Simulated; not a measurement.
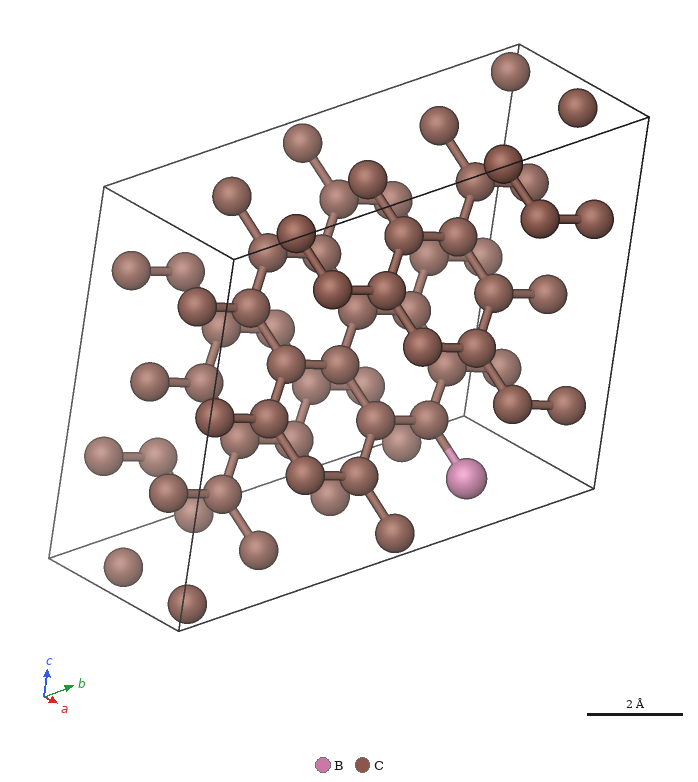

Fig. 1: The structure as given in the input (ball-and-stick view of the cell of the calculation, seen slightly off an axis). An atom can appear more than once, as a periodic image. Near neighbours in the periodic cell (some may lie outside the picture): B has 3 C at 1.48 Å; C has 3 C at 1.40 to 1.43 Å; C has 1 B at 1.48 Å and 2 C at 1.40 Å.

# Run report: BC$_{63}$ (charge −1), single-point calculation (part 1 of 3)

The run: single-point calculation of BC$_{63}$ (defect cell, 64 atoms in the cell, total charge −1). Method and program: DFT PBE, scalar-relativistic, plane waves, PAW, spin-polarised.

The structure derives from an entry of the Crystallography Open Database.

Input file:
```yaml
crystal:
  lattice:
    - [0.0, -4.254, -6.696]
    - [-4.912, 4.254, -6.696]
    - [4.912, 4.254, -6.696]
  atoms:
    - { symbol: B, position: [0.6670191656, 0.7917151575, 0.0419445009], spin: 0.2 }
    - { symbol: C, position: [0.4153815846, 0.790400599, 0.2945225813] }
    - { symbol: C, position: [0.1666646529, 0.7917993523, 0.5417543962] }
    - { symbol: C, position: [0.9195684993, 0.7903575532, 0.7904939644] }
    - { symbol: C, position: [0.4182315999, 0.5412236653, 0.0414244815] }
    - { symbol: C, position: [0.1682327111, 0.5411934467, 0.2913760672] }
    - { symbol: C, position: [0.9181813394, 0.541190367, 0.541408019] }
    - { symbol: C, position: [0.6681794317, 0.5412694962, 0.7914656988] }
    - { symbol: C, position: [0.1667420899, 0.291587692, 0.0419806356] }
    - { symbol: C, position: [0.9167162814, 0.2922055276, 0.2914905456] }
    - { symbol: C, position: [0.6670722412, 0.2915430896, 0.5416852037] }
    - { symbol: C, position: [0.4166629211, 0.2919401117, 0.7916503958] }
    - { symbol: C, position: [0.9179840178, 0.0410269261, 0.0412566045] }
    - { symbol: C, position: [0.6675141697, 0.040830875, 0.2910304678] }
    - { symbol: C, position: [0.417708688, 0.0409745449, 0.5411142552] }
    - { symbol: C, position: [0.1681682811, 0.041151862, 0.7913584779] }
    - { symbol: C, position: [0.1684136015, 0.7913189742, 0.0415143067] }
    - { symbol: C, position: [0.9180711289, 0.791111017, 0.2912619882] }
    - { symbol: C, position: [0.6679620011, 0.7910610202, 0.541263098] }
    - { symbol: C, position: [0.4182574779, 0.791245675, 0.7914317256] }
    - { symbol: C, position: [0.9195383502, 0.5402783384, 0.0405825407] }
    - { symbol: C, position: [0.6657312247, 0.540164467, 0.2944058941] }
    - { symbol: C, position: [0.4165650254, 0.5414048515, 0.5421810464] }
    - { symbol: C, position: [0.1673823495, 0.5413247297, 0.7915036986] }
    - { symbol: C, position: [0.6678275068, 0.2909986281, 0.0411823177] }
    - { symbol: C, position: [0.4176690691, 0.2908935446, 0.2911481827] }
    - { symbol: C, position: [0.1679136581, 0.2910806925, 0.5412844698] }
    - { symbol: C, position: [0.9180894862, 0.2911583109, 0.7913501203] }
    - { symbol: C, position: [0.4154447317, 0.0442731116, 0.0406689788] }
    - { symbol: C, position: [0.1674678573, 0.0414225983, 0.2915773299] }
    - { symbol: C, position: [0.9167055226, 0.0412790761, 0.5424704006] }
    - { symbol: C, position: [0.6658147976, 0.0442206752, 0.7903957009] }
    - { symbol: C, position: [0.332973386, 0.9585751955, 0.2088373285] }
    - { symbol: C, position: [0.0834839495, 0.9582522739, 0.4587295451] }
    - { symbol: C, position: [0.8335928959, 0.9585476474, 0.7082643419] }
    - { symbol: C, position: [0.5799165475, 0.9654231615, 0.9552428593], spin: 0.2 }
    - { symbol: C, position: [0.0849434188, 0.7080235851, 0.2081525555] }
    - { symbol: C, position: [0.8346517356, 0.7078632627, 0.4580232364] }
    - { symbol: C, position: [0.5847130447, 0.7079068709, 0.7081098318] }
    - { symbol: C, position: [0.3351088525, 0.708104611, 0.9582991357] }
    - { symbol: C, position: [0.8335459247, 0.4579988791, 0.2087539367] }
    - { symbol: C, position: [0.5830668609, 0.4573398721, 0.4597694253] }
    - { symbol: C, position: [0.3332894247, 0.4583194277, 0.7085635403] }
    - { symbol: C, position: [0.0846501688, 0.4572625811, 0.9583693854] }
    - { symbol: C, position: [0.5841192562, 0.2075102912, 0.207786015] }
    - { symbol: C, position: [0.334340485, 0.2076523742, 0.4578556877] }
    - { symbol: C, position: [0.0846519496, 0.2078572406, 0.7080238643] }
    - { symbol: C, position: [0.8345230376, 0.2077579112, 0.9579882024] }
    - { symbol: C, position: [0.8342468463, 0.9575737595, 0.2077699146] }
    - { symbol: C, position: [0.5842065252, 0.95763188, 0.4577500529] }
    - { symbol: C, position: [0.3346079619, 0.9578106074, 0.708049801] }
    - { symbol: C, position: [0.0848751541, 0.9579282464, 0.958181417] }
    - { symbol: C, position: [0.5798223524, 0.7050220528, 0.2155967049], spin: 0.2 }
    - { symbol: C, position: [0.332124242, 0.7081488274, 0.4598941823] }
    - { symbol: C, position: [0.08463947, 0.7081728477, 0.7074345655] }
    - { symbol: C, position: [0.8404178098, 0.705005511, 0.9551757153], spin: 0.2 }
    - { symbol: C, position: [0.334603171, 0.4578528253, 0.2080012475] }
    - { symbol: C, position: [0.0847130929, 0.4578527837, 0.458092735] }
    - { symbol: C, position: [0.8347336322, 0.4579245567, 0.7081249904] }
    - { symbol: C, position: [0.584645245, 0.4578810816, 0.9580630757] }
    - { symbol: C, position: [0.0835510679, 0.2085442272, 0.2083864512] }
    - { symbol: C, position: [0.8330403503, 0.2086122893, 0.4587700801] }
    - { symbol: C, position: [0.5831566048, 0.209602935, 0.7075295737] }
    - { symbol: C, position: [0.3322297118, 0.2096810664, 0.958403057] }
magnetization:
  spin_polarized: true
total_charge: -1
basis:
  ecutwfc: 420
  fft_grid_basis: typed
kpoints:
  mp_grid: { grid: [2, 2, 2] }
hamiltonian:
  xc: pbe
  pseudopotentials: { kind: paw }
scf:
  occupations: { method: gaussian, width: 0.05 }
output:
  forces: true
  stress: false
  eigenvalues: true
  bader: true
  write_density: true
  volumetric_format: npy
  populations: true
```

Launch command:
```bash
dft run input.yaml --threads 4 --pin off --max-ram 10240MiB --backend cpu --events-out ev --progress --plain --runs-dir out
```

The program's output:
```
Engine: dft, aarch64-unknown-linux-gnu
Pseudopotentials: kind: paw
Pseudopotential: B, paw, valence charge 3, recommended cutoff 420 eV (normal), B.paw
Pseudopotential: C, paw, valence charge 4, recommended cutoff 420 eV (normal), C.paw
Functional definition: PBE
  parameter kappa = 0.804
  parameter beta = 0.06672455060314922
  exchange = pbe_x(kappa = kappa, mu = beta*pi^2/3)
  correlation = pbe_c(beta = beta)
Crystal: 64 atoms, lattice volume = 559.669 Å³
Basis set: ecut = 420 eV, 10989 PW (Γ), exchange–correlation on 108×128×128 points (8 copies of the dense FFT grid, shifted against one another)
Bands: 193, of which v1, the nominal top of the filled ones, is band 128 counted from 1 (127 counted from 0)
Symmetry: 1 space group operations
Space group: P1 (ITA 1), of the structure as read, at distance tolerance 8.2e-5 Å
Magnetic group: BNS 1.1 (UNI 1), of the structure as read, at distance tolerance 8.2e-5 Å
k-points: 8
Non-local potential: B, projectors of the file, l = 0: 2, l = 1: 2, l = 2: 1
Non-local potential: C, projectors of the file, l = 0: 2, l = 1: 2, l = 2: 1
PAW form: soft (Blöchl's): semilocal exchange-correlation on the pseudo side does not see the compensation charge
PAW one-centre angular grid: B, 110 points (default); XC on 64 Gauss nodes
PAW one-centre angular grid: C, 110 points (default); XC on 64 Gauss nodes
Starting moments: Σ|m| = 0.8 μB on 4 of 64 sites
Initial wavefunctions: pseudopotential atomic-orbital guess
Functional: x = pbe(κ = 0.804, μ = 0.2195149727645171), c = pbe(β = 0.06672455060314922)
SCF iter   1: F=—  HF=-15991.130896 eV  |F-HF|=—  |Δ(HF+E_count)|=         —  Δρ=6.73e-2 (↑6.57e-2 ↓6.73e-2)  dr2=9.04e1  dr2_m=4.74e-2  M=0.000 μB ∫|m|=0.161 μB  β_m=0.30  ethr=3.10e-3  ⟨swp⟩=6.7  Hψ=14429  notcnv=0  defer=493
preconditioner: auto → Resta (q_TF=auto, 2.395 Å⁻¹)  ε∞=3.4  [insulator: Δε(μ)=1.135 eV  Ē_g=16.371 eV  σ=0.050 eV  W_gap=1.00  n_scr=132 (ndim 8)  ℏωp=25.1 eV  f_vac=0.000  D(μ)=0.00/eV (n_scr^D=0)  ε∞_Penn≈3.4]
spin=Collinear: Resta preconditioning applied to the charge; magnetization (m = ρ↑ − ρ↓) channel mixes plain (no charge-response kernel on spin).
SCF iter   2: F=—  HF=-15973.656657 eV  |F-HF|=—  |Δ(HF+E_count)|=    1.75e1  Δρ=4.70e-2 (↑4.60e-2 ↓4.70e-2)  dr2=4.46e1  dr2_m=2.42e-2  M=0.000 μB ∫|m|=0.126 μB  β_m=0.30  ethr=3.10e-3  ⟨swp⟩=2.0  Hψ=5532  notcnv=0  defer=970
SCF iter   3: F=—  HF=-15956.147837 eV  |F-HF|=—  |Δ(HF+E_count)|=    1.75e1  Δρ=7.63e-3 (↑7.63e-3 ↓6.77e-3)  dr2=1.25e0  dr2_m=1.25e-2  M=0.000 μB ∫|m|=0.104 μB  β_m=0.30  ethr=3.10e-3  ⟨swp⟩=3.2  Hψ=4412  notcnv=0  defer=970
SCF iter   4: F=—  HF=-15956.097104 eV  |F-HF|=—  |Δ(HF+E_count)|=   5.07e-2  Δρ=4.01e-3 (↑4.01e-3 ↓3.84e-3)  dr2=2.07e-1  dr2_m=6.88e-3  M=0.000 μB ∫|m|=0.079 μB  β_m=0.30  ethr=4.88e-4  ⟨swp⟩=3.7  Hψ=5251  notcnv=0  defer=938
SCF iter   5: F=—  HF=-15956.184261 eV  |F-HF|=—  |Δ(HF+E_count)|=   8.72e-2  Δρ=2.47e-3 (↑2.28e-3 ↓2.47e-3)  dr2=8.45e-2  dr2_m=3.74e-3  M=0.000 μB ∫|m|=0.062 μB  β_m=0.30  ethr=8.09e-5  ⟨swp⟩=2.0  Hψ=2648  notcnv=0  defer=938
SCF iter   6: F=—  HF=-15956.246442 eV  |F-HF|=—  |Δ(HF+E_count)|=   6.22e-2  Δρ=8.79e-4 (↑8.79e-4 ↓8.35e-4)  dr2=5.26e-3  dr2_m=2.04e-3  M=0.000 μB ∫|m|=0.050 μB  β_m=0.30  ethr=3.30e-5  ⟨swp⟩=2.7  Hψ=4193  notcnv=0  defer=938
SCF iter   7: F=—  HF=-15956.250372 eV  |F-HF|=—  |Δ(HF+E_count)|=   3.93e-3  Δρ=6.31e-4 (↑5.04e-4 ↓6.31e-4)  dr2=1.70e-3  dr2_m=1.13e-3  M=0.000 μB ∫|m|=0.040 μB  β_m=0.30  ethr=2.05e-6  ⟨swp⟩=2.0  Hψ=3360  notcnv=0  defer=938
Mixer restart at iter 7: flushing history
spin-set hold released at iteration 7 (site moments contracting): the magnetisation degrees of freedom join the quasi-Newton model from the next iteration; the mixer history was flushed
SCF iter   8: F=—  HF=-15956.251625 eV  |F-HF|=—  |Δ(HF+E_count)|=   1.25e-3  Δρ=4.54e-4 (↑3.94e-4 ↓4.54e-4)  dr2=8.81e-4  dr2_m=6.38e-4  M=0.000 μB ∫|m|=0.033 μB  β_m=0.65  ethr=6.64e-7  ⟨swp⟩=1.5  Hψ=2472  notcnv=0  defer=938
SCF iter   9: F=—  HF=-15956.253514 eV  |F-HF|=—  |Δ(HF+E_count)|=   1.89e-3  Δρ=7.94e-5 (↑4.63e-5 ↓7.94e-5)  dr2=6.04e-5  dr2_m=1.11e-5  M=0.000 μB ∫|m|=0.012 μB  β_m=0.67  ethr=3.44e-7  ⟨swp⟩=2.0  Hψ=4198  notcnv=0  defer=938
SCF iter  10: F=—  HF=-15956.252950 eV  |F-HF|=—  |Δ(HF+E_count)|=   5.64e-4  Δρ=3.02e-5 (↑3.02e-5 ↓2.62e-5)  dr2=8.51e-6  dr2_m=2.23e-6  M=0.000 μB ∫|m|=0.007 μB  β_m=0.84  ethr=2.36e-8  ⟨swp⟩=2.0  Hψ=4624  notcnv=0  defer=938
SCF iter  11: F=—  HF=-15956.252965 eV  |F-HF|=—  |Δ(HF+E_count)|=   1.50e-5  Δρ=1.21e-5 (↑6.07e-6 ↓1.21e-5)  dr2=1.79e-6  dr2_m=2.04e-7  M=0.000 μB ∫|m|=0.003 μB  β_m=0.77  ethr=3.33e-9  ⟨swp⟩=2.0  Hψ=4198  notcnv=0  defer=938
SCF iter  12: F=—  HF=-15956.252965 eV  |F-HF|=—  |Δ(HF+E_count)|=   2.09e-7  Δρ=4.13e-6 (↑4.13e-6 ↓3.22e-6)  dr2=4.33e-8  dr2_m=6.10e-8  M=0.000 μB ∫|m|=0.002 μB  β_m=0.89  ethr=3.91e-11  ⟨swp⟩=20.8  Hψ=28420  notcnv=0
SCF iter  13: F=—  HF=-15956.252965 eV  |F-HF|=—  |Δ(HF+E_count)|=   9.51e-8  Δρ=2.02e-6 (↑1.56e-6 ↓2.02e-6)  dr2=1.01e-8  dr2_m=1.49e-8  M=0.000 μB ∫|m|=0.001 μB  β_m=0.94  ethr=1.69e-11  ⟨swp⟩=4.0  Hψ=8259  notcnv=0
SCF iter  14: F=—  HF=-15956.252965 eV  |F-HF|=—  |Δ(HF+E_count)|=   2.83e-8  Δρ=7.04e-7 (↑7.04e-7 ↓5.80e-7)  dr2=2.32e-9  dr2_m=1.75e-9  M=0.000 μB ∫|m|=0.000 μB  β_m=0.97  ethr=3.96e-12  ⟨swp⟩=3.2  Hψ=7223  notcnv=0
SCF iter  15: F=-15956.252965 eV  HF=-15956.252965 eV  |F-HF|=5.17e-10  |Δ(HF+E_count)|=   3.32e-9  Δρ=2.86e-7 (↑1.76e-7 ↓2.86e-7)  dr2=8.53e-10  dr2_m=1.49e-10  M=0.000 μB ∫|m|=0.000 μB  ethr=1.00e-12  ⟨swp⟩=3.0  Hψ=6628  notcnv=0
SCF 1 converged in 15 iterations: F = -15956.252965 eV  dr2 = 8.53e-10
  greatest PAW one-centre occupation: 0.686 electrons in one spin orbital (limit 2), on the C atom at site 55 (counted from 0), in its partial waves of l = 0
```

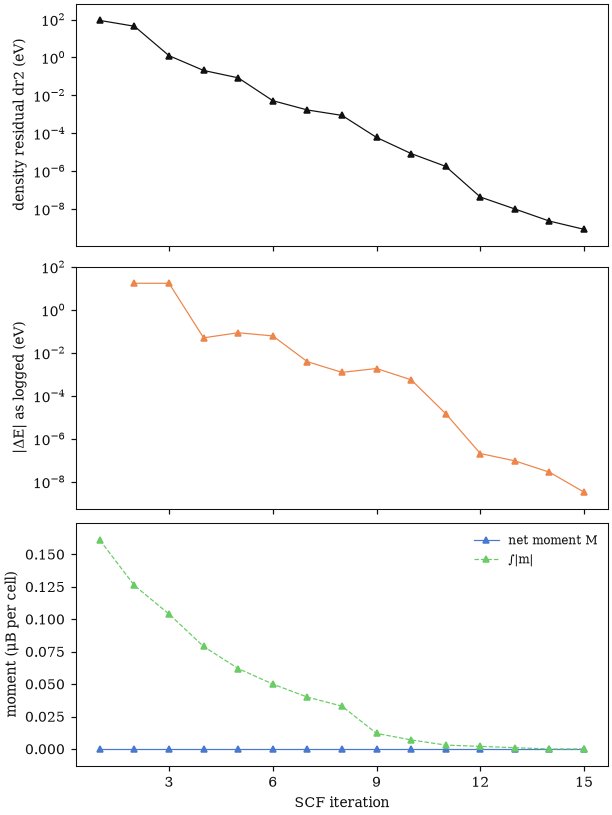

Fig. 2: Convergence of the self-consistent field: density residual dr2, size of the energy change and magnetic moment against the SCF iteration. The residual falls at every step. The net moment stays at 0.0 μB per cell, and ∫|m| falls to zero.

```
WARN: the starting moments were not kept: the SCF closed with an absolute magnetisation of 8.7e-5 μB, where they sum to 0.8 μB in size (4 sites). That is at most 0.1 of that sum. Measured as dr2_m measures the in/out step, that magnetisation stands 1.8e-10 eV from none, at or under the dr2_threshold of 1.0e-7 eV: it is no larger than a step whose dr2_m would equal this threshold. The system may hold no moment; this SCF shows only that its start led to no more than that. To try another start: raise the starting moments (crystal.atoms[].spin, magnetization.per_species, magnetization.initial_magnetization, or on a non-collinear deck that types none of these the spinor_matrix: blocks that start its atoms; where the total moment is fixed, keep their sum and leave initial_magnetization as it is; typed ones take the place of any that the run laid by itself, positive ones on a crystal's lanthanoids without a Hubbard term where scf.initial_density.shell_occupations: [] is typed) or, if the notice of its spin-set hold's release reads "site moments contracting" or "site moments show no strong build", lengthen the hold (scf.mixing.spin_hold: { on: { confirm: 4 } }). Each may lead to a state that holds a moment. A second SCF, from the converged charge density, with the starting moments and any scf.initial_density.shell_occupations laid on it anew, would have followed, and was not run: the deck does not ask for one (magnetization.retry_lost_moments is false, the default). To let it run, set magnetization.retry_lost_moments: true and run the deck again, where that key's refused combinations let it; where memory then withholds it, that run's warning says so.
SCF converged after 15 iterations
Magnetization: 0.0000 μB (128.0000 up, 128.0000 down)
Absolute magnetization: 0.0001 μB (∫|ρ↑−ρ↓|, with the PAW one-centre terms)
```

Run time: the run behind this (64 atoms in its input) took 5.3 min (wall time) on 4 threads of Arm Neoverse V2, with a peak memory of 3.1 GiB. The host was shared, so the time is rough. The program was a development build.
